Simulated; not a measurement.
In doubt: one-shot GW on d or f shells is unsure (in some of the runs), so the values of those runs are not to be relied on.

The crystal is FeS2 (Marcasite).

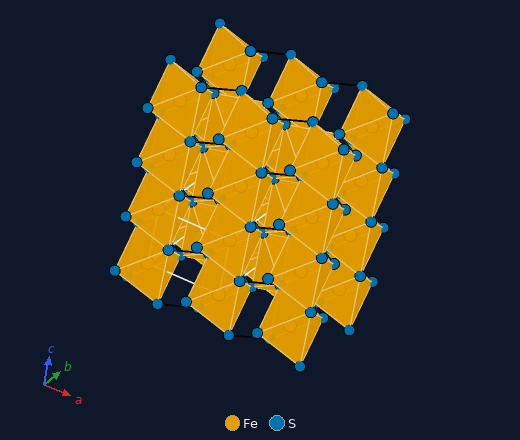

The structure (iron orange, sulfur blue). 2×1×3 cells are drawn. Some periodic images of atoms are drawn too.

```yaml
crystal:
  lattice:
    - [4.44460, 0.00000, 0.00000]
    - [0.00000, 5.42460, 0.00000]
    - [0.00000, 0.00000, 3.38640]
  atoms:
    - { symbol: Fe, position: [0.00000, 0.00000, 0.00000] }
    - { symbol: Fe, position: [0.50000, 0.50000, 0.50000] }
    - { symbol: S, position: [0.20040, 0.37870, 0.00000] }
    - { symbol: S, position: [0.79960, 0.62130, 0.00000] }
    - { symbol: S, position: [0.70040, 0.12130, 0.50000] }
    - { symbol: S, position: [0.29960, 0.87870, 0.50000] }
```

The cell and positions come from the Crystallography Open Database and are kept as given unless a step says otherwise. PAW set soft_2, made with PBE.

Gaps computed with an electronic-structure code without a self-energy: PBE 0.84 eV and DDH-PBE0 1.30 eV. The mean ε∞ by PBE perturbation theory is 20.10.

Question: Estimate the G0W0@PBE gap with 4×4×4 mesh, 524 empty bands, screening to 200 eV, default PAW files.

About 0.79 eV: on its mesh the run moves the gap from 0.89 eV by −0.10 eV. A band edge moves to another state on the way. Among the scalar-relativistic levels given, PBE is nearest (+0.05 eV). One-shot corrections scale roughly with one over ε∞, here 0.05. Bands and cutoff are finite, so the gap is not at the basis limit. The miss can reach some tenths of an eV and take either sign; the mesh is an error of its own. The 4×4×4 mesh is coarse for this cell (its supercell is 14 Å along the shortest edge). The RPA ε∞ on it, from the PBE start, is 18.69, 19.69 and 20.84; such meshes misread the long-range screening, most where the gap is narrow. The runs have no spin polarisation. For a closed low-spin shell that is the natural state; where a d or f shell is open it is a constraint, and the gap is then not the crystal's own. With d states at the gap, one-shot GW leans hard on its start.

Wall times in the study that this comes from, which may hold more runs than are used here (FeS2, 6 atoms, cutoff 420 eV), all on 1 × NVIDIA H100 80GB HBM3 (shared by up to 6 runs) with 3 threads of AMD EPYC 7R13 (Zen 3), shared host:

| run | level | k-mesh | empty bands | screening cutoff | frequencies | wall time |
| --- | --- | --- | --- | --- | --- | --- |
| SCF and bands | PBE | 6×4×8 | – | – | – | 16 s |
| G0W0 | PBE | 4×4×4 | 524 | 200 eV | contour deformation | 70 s |
| dielectric response | PBE | 6×4×6 | – | – | – | 43 s |
| SCF and bands | dielectric-dependent PBE0 | 4×4×4 | – | – | – | 51 s |

[Paths, hosts, dates, memory and timing lines, banners, echoed tables and standing remarks are left out of the program output.]

[Logs are printed without paths, hosts, clocks, repeated set-up lines and the standing remarks that a program may print on its own settings, such as how far it seeks lower states.]

[Runs of the session that timed out or met a known fault of the program may be left out.]

[Cells called generated may have been cut or substituted from an entry of the Crystallography Open Database or the Materials Project.]

[Hosts, paths, dates, database ids (printed as entryN), source tags and the programs' standing remarks are cut or masked in the printed files.]
